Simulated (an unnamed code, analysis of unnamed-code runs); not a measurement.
# Preparing MgB2C2 (Pnnm) as a host crystal, part 2 of 3

Aim: the runs on the perfect crystal MgB2C2 (Pnnm) that a defect calculation needs first.

unnamed code; plane-wave PAW DFT, PBEsol; single point of the host's primitive cell on a dense mesh; PAW set soft_1 (the session's first sound run).

So far: Starting point; Primitive cell on a dense mesh; Self-consistent run.

**4. Defect free supercell relaxed from its symmetric sites**

This cell, the one that will hold the defects, is built from the relaxed host. Its coarser k-points can move the atoms a little, so it is relaxed from the symmetric sites, as the reference for the test of stability.

This step: plane-wave PAW DFT, PBEsol; relaxation of the defect-free supercell from its symmetric sites; PAW set soft_1 (unnamed code).

pristine.symmetric/input.yaml

```yaml
crystal:
  lattice:
    - [4.6171364732, 7.1705446614, 0.0]
    - [-4.6171364732, 7.1705446614, 0.0]
    - [0.0, 0.0, 8.2977687449]
  atoms:
    - { symbol: Mg, position: [0.0, 0.5, 0.1666666667] }
    - { symbol: Mg, position: [0.5, 0.0, 0.1666666667] }
    - { symbol: Mg, position: [0.0, 0.0, 0.0] }
    - { symbol: Mg, position: [0.5, 0.5, 0.0] }
    - { symbol: B, position: [0.3068682055, 0.4227310259, 0.1666666667] }
    - { symbol: B, position: [0.8068682055, 0.9227310259, 0.1666666667] }
    - { symbol: B, position: [0.1931317945, 0.0772689741, 0.1666666667] }
    - { symbol: B, position: [0.6931317945, 0.5772689741, 0.1666666667] }
    - { symbol: B, position: [0.4227310259, 0.8068682055, 0.0] }
    - { symbol: B, position: [0.9227310259, 0.3068682055, 0.0] }
    - { symbol: B, position: [0.0772689741, 0.6931317945, 0.0] }
    - { symbol: B, position: [0.5772689741, 0.1931317945, 0.0] }
    - { symbol: C, position: [0.0025650007, 0.2182505928, 0.1666666667] }
    - { symbol: C, position: [0.5025650007, 0.7182505928, 0.1666666667] }
    - { symbol: C, position: [0.4974349993, 0.2817494072, 0.1666666667] }
    - { symbol: C, position: [0.9974349993, 0.7817494072, 0.1666666667] }
    - { symbol: C, position: [0.2182505928, 0.5025650007, 0.0] }
    - { symbol: C, position: [0.7182505928, 0.0025650007, 0.0] }
    - { symbol: C, position: [0.2817494072, 0.9974349993, 0.0] }
    - { symbol: C, position: [0.7817494072, 0.4974349993, 0.0] }
    - { symbol: Mg, position: [0.0, 0.5, 0.5] }
    - { symbol: Mg, position: [0.5, 0.0, 0.5] }
    - { symbol: Mg, position: [0.0, 0.0, 0.3333333333] }
    - { symbol: Mg, position: [0.5, 0.5, 0.3333333333] }
    - { symbol: B, position: [0.3068682055, 0.4227310259, 0.5] }
    - { symbol: B, position: [0.8068682055, 0.9227310259, 0.5] }
    - { symbol: B, position: [0.1931317945, 0.0772689741, 0.5] }
    - { symbol: B, position: [0.6931317945, 0.5772689741, 0.5] }
    - { symbol: B, position: [0.4227310259, 0.8068682055, 0.3333333333] }
    - { symbol: B, position: [0.9227310259, 0.3068682055, 0.3333333333] }
    - { symbol: B, position: [0.0772689741, 0.6931317945, 0.3333333333] }
    - { symbol: B, position: [0.5772689741, 0.1931317945, 0.3333333333] }
    - { symbol: C, position: [0.0025650007, 0.2182505928, 0.5] }
    - { symbol: C, position: [0.5025650007, 0.7182505928, 0.5] }
    - { symbol: C, position: [0.4974349993, 0.2817494072, 0.5] }
    - { symbol: C, position: [0.9974349993, 0.7817494072, 0.5] }
    - { symbol: C, position: [0.2182505928, 0.5025650007, 0.3333333333] }
    - { symbol: C, position: [0.7182505928, 0.0025650007, 0.3333333333] }
    - { symbol: C, position: [0.2817494072, 0.9974349993, 0.3333333333] }
    - { symbol: C, position: [0.7817494072, 0.4974349993, 0.3333333333] }
    - { symbol: Mg, position: [0.0, 0.5, 0.8333333333] }
    - { symbol: Mg, position: [0.5, 0.0, 0.8333333333] }
    - { symbol: Mg, position: [0.0, 0.0, 0.6666666667] }
    - { symbol: Mg, position: [0.5, 0.5, 0.6666666667] }
    - { symbol: B, position: [0.3068682055, 0.4227310259, 0.8333333333] }
    - { symbol: B, position: [0.8068682055, 0.9227310259, 0.8333333333] }
    - { symbol: B, position: [0.1931317945, 0.0772689741, 0.8333333333] }
    - { symbol: B, position: [0.6931317945, 0.5772689741, 0.8333333333] }
    - { symbol: B, position: [0.4227310259, 0.8068682055, 0.6666666667] }
    - { symbol: B, position: [0.9227310259, 0.3068682055, 0.6666666667] }
    - { symbol: B, position: [0.0772689741, 0.6931317945, 0.6666666667] }
    - { symbol: B, position: [0.5772689741, 0.1931317945, 0.6666666667] }
    - { symbol: C, position: [0.0025650007, 0.2182505928, 0.8333333333] }
    - { symbol: C, position: [0.5025650007, 0.7182505928, 0.8333333333] }
    - { symbol: C, position: [0.4974349993, 0.2817494072, 0.8333333333] }
    - { symbol: C, position: [0.9974349993, 0.7817494072, 0.8333333333] }
    - { symbol: C, position: [0.2182505928, 0.5025650007, 0.6666666667] }
    - { symbol: C, position: [0.7182505928, 0.0025650007, 0.6666666667] }
    - { symbol: C, position: [0.2817494072, 0.9974349993, 0.6666666667] }
    - { symbol: C, position: [0.7817494072, 0.4974349993, 0.6666666667] }
basis:
  ecutwfc: 420
  xc_grid: 2
hamiltonian:
  xc: pbesol
  pseudopotentials: { kind: paw, paw: { folder: soft_1 }, xc_functional: pbe }
kpoints:
  mp_grid: { grid: [1, 1, 1] }
scf:
  occupations: { method: fermi_dirac, width: 0.01 }
  max_iter: 80
output:
  forces: true
relax:
  f_tol: 0.01
  max_steps: 60
  escape_saddle: false
checkpoint:
  write: "../pristine.symmetric.run"
  compress: false
  write_wavefunctions: false
  write_every: 100000
```

Launch:

```sh
$ dft run input.yaml --threads 4 --pin off --max-ram 7536MiB --backend cpu --events-out ev --progress --plain --runs-dir out
```

Numbers of over 12 decimals in the logs are rounded to 6 here.

The log of the run:

```text
[... repeated set-up lines and file paths are left out, and long positions are rounded to six places ...]
[...]
Crystal: 60 atoms, lattice volume = 549.435 Å³
Basis set: ecut = 420 eV, 10723 PW (Γ), exchange–correlation on 120×120×120 points (8 copies of the dense FFT grid, shifted against one another)
Bands: 204, of which v1, the nominal top of the filled ones, is band 144 counted from 1 (143 counted from 0)
Symmetry: 48 space group operations
[...]
k-points: 1
[...]
SCF iter   1: F=—  HF=-32565.622484 eV  |F-HF|=—  |Δ(HF+E_count)|=         —  Δρ=1.08e-1  dr2=7.85e1  ethr=3.10e-3  ⟨swp⟩=7.0  Hψ=951  notcnv=0  defer=5
[...]
SCF iter   8: F=-32538.269795 eV  HF=-32538.269795 eV  |F-HF|=8.72e-8  |Δ(HF+E_count)|=   2.45e-6  Δρ=5.67e-6  dr2=1.58e-7  ethr=8.68e-10  ⟨swp⟩=4.0  Hψ=585  notcnv=0
SCF 1 converged in 8 iterations: F = -32538.269795 eV  dr2 = 1.58e-7
[...]
relax step   1: F+E_penalty+E_count = -32538.26979496 eV  Δ(F+E_penalty+E_count) = +0.000e0 eV  max|allowed force component| = 3.213e-1 eV/Å  Δτ_max = 0.0000 Å  (8 SCF iters, dr2 threshold 2.50e-6 eV, accepted)
[... the SCF cycles and remarks between the steps are left out from here to the last step ...]
relax step   2: F+E_penalty+E_count = -32538.32539702 eV  Δ(F+E_penalty+E_count) = -5.560e-2 eV  max|allowed force component| = 2.186e-1 eV/Å  Δτ_max = 0.0199 Å  (5 SCF iters, dr2 threshold 6.45e-6 eV, accepted)
relax step   3: F+E_penalty+E_count = -32538.34962332 eV  Δ(F+E_penalty+E_count) = -2.423e-2 eV  max|allowed force component| = 4.915e-2 eV/Å  Δτ_max = 0.0084 Å  (4 SCF iters, dr2 threshold 2.99e-6 eV, accepted)
relax step   4: F+E_penalty+E_count = -32538.35328528 eV  Δ(F+E_penalty+E_count) = -3.662e-3 eV  max|allowed force component| = 1.710e-2 eV/Å  Δτ_max = 0.0068 Å  (5 SCF iters, dr2 threshold 1.51e-7 eV, accepted)
SCF iter   1: F=—  HF=-32538.354796 eV  |F-HF|=—  |Δ(HF+E_count)|=         —  Δρ=1.02e-3  dr2=2.93e-3  ethr=9.11e-6  ⟨swp⟩=5.0  Hψ=370  notcnv=0  defer=54
[...]
SCF iter   5: F=-32538.353982 eV  HF=-32538.353982 eV  |F-HF|=4.40e-9  |Δ(HF+E_count)|=   5.20e-9  Δρ=1.94e-6  dr2=2.27e-8  ethr=3.47e-11  ⟨swp⟩=4.0  Hψ=587  notcnv=0
SCF 5 converged in 5 iterations: F = -32538.353982 eV  dr2 = 2.27e-8
relax step   5: F+E_penalty+E_count = -32538.35398248 eV  Δ(F+E_penalty+E_count) = -6.972e-4 eV  max|allowed force component| = 2.779e-3 eV/Å  Δτ_max = 0.0052 Å  (5 SCF iters, accepted)
SCF converged after 5 iterations
Free energy (F): -32538.353982 eV
[...]
Internal energy: -32538.353982 eV  (E = F + TS)
E sigma→0 (E₀):  -32538.353982 eV
Fermi energy:    8.849915 eV
[...]
--- Forces (eV/Å), atoms counted from 1 ---
  atom   1  Mg    -0.00000000     0.00000000     0.00000000
  atom   2  Mg    -0.00000000     0.00000000     0.00000000
  atom   3  Mg     0.00000000     0.00000000    -0.00000000
  atom   4  Mg    -0.00000000     0.00000000     0.00000000
  atom   5  B     -0.00009592    -0.00038167     0.00000000
  atom   6  B     -0.00009592    -0.00038167    -0.00000000
  atom   7  B      0.00009592     0.00038167    -0.00000000
  atom   8  B      0.00009592     0.00038167     0.00000000
  atom   9  B      0.00009592    -0.00038167     0.00000000
  atom  10  B      0.00009592    -0.00038167    -0.00000000
  atom  11  B     -0.00009592     0.00038167    -0.00000000
  atom  12  B     -0.00009592     0.00038167     0.00000000
  atom  13  C      0.00102743    -0.00277897     0.00000000
  atom  14  C      0.00102743    -0.00277897     0.00000000
  atom  15  C     -0.00102743     0.00277897     0.00000000
  atom  16  C     -0.00102743     0.00277897    -0.00000000
  atom  17  C     -0.00102743    -0.00277897     0.00000000
  atom  18  C     -0.00102743    -0.00277897    -0.00000000
  atom  19  C      0.00102743     0.00277897    -0.00000000
  atom  20  C      0.00102743     0.00277897     0.00000000
  atom  21  Mg    -0.00000000     0.00000000     0.00000000
  atom  22  Mg     0.00000000     0.00000000     0.00000000
  atom  23  Mg    -0.00000000     0.00000000     0.00000000
  atom  24  Mg    -0.00000000     0.00000000     0.00000000
  atom  25  B     -0.00009592    -0.00038167     0.00000000
  atom  26  B     -0.00009592    -0.00038167    -0.00000000
  atom  27  B      0.00009592     0.00038167    -0.00000000
  atom  28  B      0.00009592     0.00038167     0.00000000
  atom  29  B      0.00009592    -0.00038167     0.00000000
  atom  30  B      0.00009592    -0.00038167    -0.00000000
  atom  31  B     -0.00009592     0.00038167    -0.00000000
  atom  32  B     -0.00009592     0.00038167     0.00000000
  atom  33  C      0.00102743    -0.00277897     0.00000000
  atom  34  C      0.00102743    -0.00277897    -0.00000000
  atom  35  C     -0.00102743     0.00277897     0.00000000
  atom  36  C     -0.00102743     0.00277897     0.00000000
  atom  37  C     -0.00102743    -0.00277897     0.00000000
  atom  38  C     -0.00102743    -0.00277897     0.00000000
  atom  39  C      0.00102743     0.00277897     0.00000000
  atom  40  C      0.00102743     0.00277897     0.00000000
[...]
atom  49  B      0.00009592    -0.00038167     0.00000000
  atom  50  B      0.00009592    -0.00038167    -0.00000000
  atom  51  B     -0.00009592     0.00038167    -0.00000000
  atom  52  B     -0.00009592     0.00038167     0.00000000
  atom  53  C      0.00102743    -0.00277897    -0.00000000
  atom  54  C      0.00102743    -0.00277897    -0.00000000
  atom  55  C     -0.00102743     0.00277897     0.00000000
  atom  56  C     -0.00102743     0.00277897    -0.00000000
  atom  57  C     -0.00102743    -0.00277897     0.00000000
  atom  58  C     -0.00102743    -0.00277897    -0.00000000
  atom  59  C      0.00102743     0.00277897    -0.00000000
  atom  60  C      0.00102743     0.00277897     0.00000000
  max |Σ_I F_I| component: 3.90e-18 eV/Å
--- Relaxed structure (5 steps of the walk, 5 accepted, 0 SCFs on fresh bases) ---
  F+E_penalty+E_count = -32538.35398248 eV   max|allowed force component| = 2.779e-3 eV/Å
  atoms:
    - { symbol: Mg, position: [0.0, 0.5, 0.166667] }
    - { symbol: Mg, position: [0.5, 0.0, 0.166667] }
    - { symbol: Mg, position: [0, -1.8835733695893886e-19, 0] }
    - { symbol: Mg, position: [0.5, 0.5, 0] }
    - { symbol: B, position: [0.304190, 0.427238, 0.166667] }
    - { symbol: B, position: [0.804190, 0.927238, 0.166667] }
    - { symbol: B, position: [0.195810, 0.072762, 0.166667] }
    - { symbol: B, position: [0.695810, 0.572762, 0.166667] }
    - { symbol: B, position: [0.427238, 0.804190, 0] }
    - { symbol: B, position: [0.927238, 0.304190, 0] }
    - { symbol: B, position: [0.072762, 0.695810, 0] }
    - { symbol: B, position: [0.572762, 0.195810, 0] }
    - { symbol: C, position: [0.004413, 0.215947, 0.166667] }
    - { symbol: C, position: [0.504413, 0.715947, 0.166667] }
    - { symbol: C, position: [0.495587, 0.284053, 0.166667] }
    - { symbol: C, position: [0.995587, 0.784053, 0.166667] }
    - { symbol: C, position: [0.215947, 0.504413, 0] }
    - { symbol: C, position: [0.715947, 0.004413, 0] }
    - { symbol: C, position: [0.284053, 0.995587, 0] }
    - { symbol: C, position: [0.784053, 0.495587, 0] }
    - { symbol: Mg, position: [0.0, 0.5, 0.5] }
    - { symbol: Mg, position: [0.5, 0.0, 0.5] }
    - { symbol: Mg, position: [0, -1.8835733695893886e-19, 0.333333] }
    - { symbol: Mg, position: [0.5, 0.5, 0.333333] }
    - { symbol: B, position: [0.304190, 0.427238, 0.5] }
    - { symbol: B, position: [0.804190, 0.927238, 0.5] }
    - { symbol: B, position: [0.195810, 0.072762, 0.5] }
    - { symbol: B, position: [0.695810, 0.572762, 0.5] }
    - { symbol: B, position: [0.427238, 0.804190, 0.333333] }
    - { symbol: B, position: [0.927238, 0.304190, 0.333333] }
    - { symbol: B, position: [0.072762, 0.695810, 0.333333] }
    - { symbol: B, position: [0.572762, 0.195810, 0.333333] }
    - { symbol: C, position: [0.004413, 0.215947, 0.5] }
    - { symbol: C, position: [0.504413, 0.715947, 0.5] }
    - { symbol: C, position: [0.495587, 0.284053, 0.5] }
    - { symbol: C, position: [0.995587, 0.784053, 0.5] }
    - { symbol: C, position: [0.215947, 0.504413, 0.333333] }
    - { symbol: C, position: [0.715947, 0.004413, 0.333333] }
    - { symbol: C, position: [0.284053, 0.995587, 0.333333] }
    - { symbol: C, position: [0.784053, 0.495587, 0.333333] }
    - { symbol: Mg, position: [0.0, 0.5, 0.833333] }
    - { symbol: Mg, position: [0.5, 0.0, 0.833333] }
    - { symbol: Mg, position: [0, -1.8835733695893886e-19, 0.666667] }
    - { symbol: Mg, position: [0.5, 0.5, 0.666667] }
    - { symbol: B, position: [0.304190, 0.427238, 0.833333] }
    - { symbol: B, position: [0.804190, 0.927238, 0.833333] }
    - { symbol: B, position: [0.195810, 0.072762, 0.833333] }
    - { symbol: B, position: [0.695810, 0.572762, 0.833333] }
    - { symbol: B, position: [0.427238, 0.804190, 0.666667] }
    - { symbol: B, position: [0.927238, 0.304190, 0.666667] }
    - { symbol: B, position: [0.072762, 0.695810, 0.666667] }
    - { symbol: B, position: [0.572762, 0.195810, 0.666667] }
    - { symbol: C, position: [0.004413, 0.215947, 0.833333] }
    - { symbol: C, position: [0.504413, 0.715947, 0.833333] }
    - { symbol: C, position: [0.495587, 0.284053, 0.833333] }
    - { symbol: C, position: [0.995587, 0.784053, 0.833333] }
    - { symbol: C, position: [0.215947, 0.504413, 0.666667] }
    - { symbol: C, position: [0.715947, 0.004413, 0.666667] }
    - { symbol: C, position: [0.284053, 0.995587, 0.666667] }
    - { symbol: C, position: [0.784053, 0.495587, 0.666667] }
```

It took 10 s on 4 threads of Arm Neoverse V1, shared host; peak memory 0.66 GiB; 38 s of CPU time.

Relaxation path:

| step | energy less that of the first step (eV) | largest force component (eV/Å) |
| --- | --- | --- |
| 1 | 0.0000 | 0.3213 |
| 2 | -0.0556 | 0.2186 |
| 3 | -0.0798 | 0.0491 |
| 4 | -0.0835 | 0.0171 |
| 5 | -0.0842 | 0.0028 |

The run keeps the 48 symmetry operations that it works with, so distortions that break them were not tested.

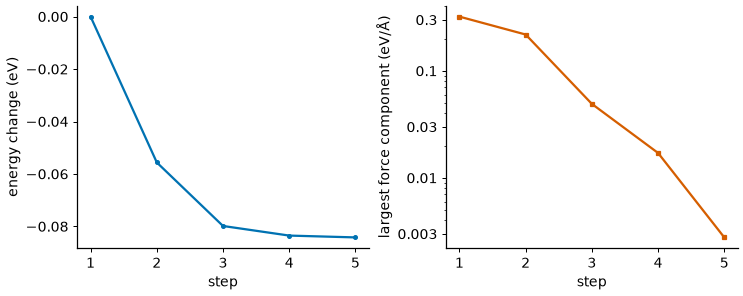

Energy and largest force along the relaxation.

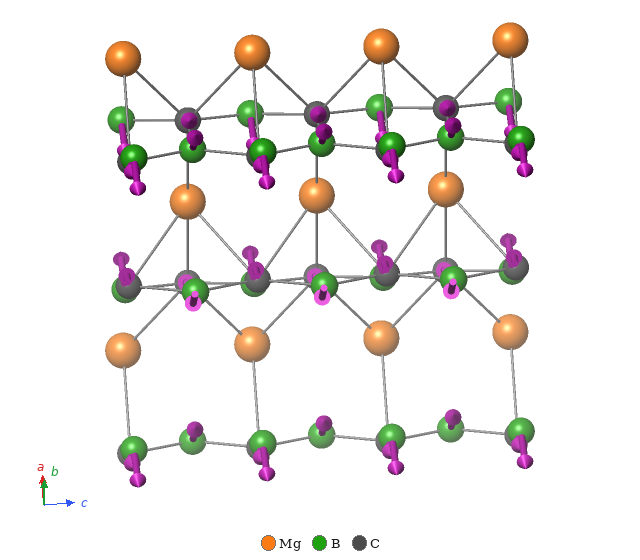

Displacements in the relaxation, exaggerated; the longest in the cell stands for 0.04 Å. Drawn is a slice 4 Å thick, seen at a slant to the bc plane, with neighbouring cells across it.

The atoms that moved most (Å):

| atom | dx | dy | dz | length |
| --- | --- | --- | --- | --- |
| B8 | 0.033 | -0.013 | 0.000 | 0.036 |
| B6 | -0.033 | 0.013 | 0.000 | 0.036 |
| B26 | -0.033 | 0.013 | 0.000 | 0.036 |
| B28 | 0.033 | -0.013 | 0.000 | 0.036 |
| B48 | 0.033 | -0.013 | 0.000 | 0.036 |
| B46 | -0.033 | 0.013 | 0.000 | 0.036 |
| B7 | 0.033 | -0.013 | 0.000 | 0.036 |
| B27 | 0.033 | -0.013 | 0.000 | 0.036 |

The relaxation ends 1.4 meV an atom lower, with a largest force component of 0.0028 eV/Å.

(Part 2 of 3 ends here.)

[Logs are printed without paths, hosts, clocks, repeated set-up lines and the standing remarks that a program may print on its own settings, such as how far it seeks lower states.]

[Hosts, paths, dates, database ids (printed as entryN), source tags and the programs' standing remarks are cut or masked in the printed files.]

[Runs of the host that timed out are not shown.]

[For some hosts the program warned that the k-mesh of the response run may be too coarse for force constants and the static dielectric constant; such warnings are not always shown.]

[The program warned that the k-mesh of a response run behind this text may be too coarse: force constants, and the static dielectric constant and all else formed from them, are not shown converged.]
